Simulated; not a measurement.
# Neighbours in KZnF₃, shell by shell

KZnF₃ in the cubic space group Pm3̄m, with a = 3.973 Å. This is the relaxed structure, by LDA.

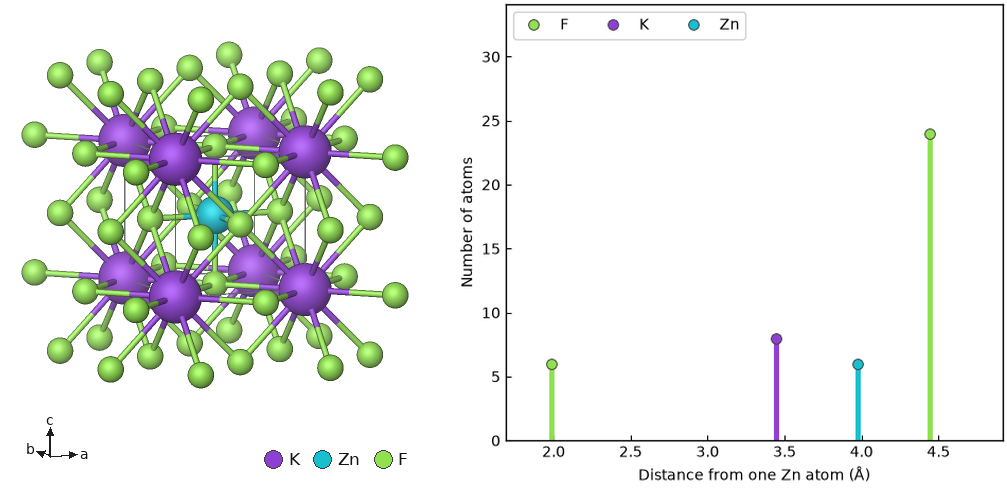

Counting outward from one Zn, the atoms come in shells: 6 F at 1.99 Å, 8 K at 3.44 Å, 6 Zn at 3.97 Å and 24 F at 4.44 Å. A pair distribution function has its peaks at these distances, each broadened by the atoms' motion. The nearest other Zn atoms lie 3.97 Å away, 2.00 times as far as the first shell.

| distance (Å) | element | atoms |
| --- | --- | --- |
| 1.987 | F | 6 |
| 3.441 | K | 8 |
| 3.973 | Zn | 6 |
| 4.442 | F | 24 |

Measured cost: 18 s on 4 threads of Intel Xeon at 2.50GHz (Skylake/Cascade Lake), shared host (cell relaxation, LDA, KZnF3, 5 atoms, k-mesh 6×6×6, cutoff 420 eV).
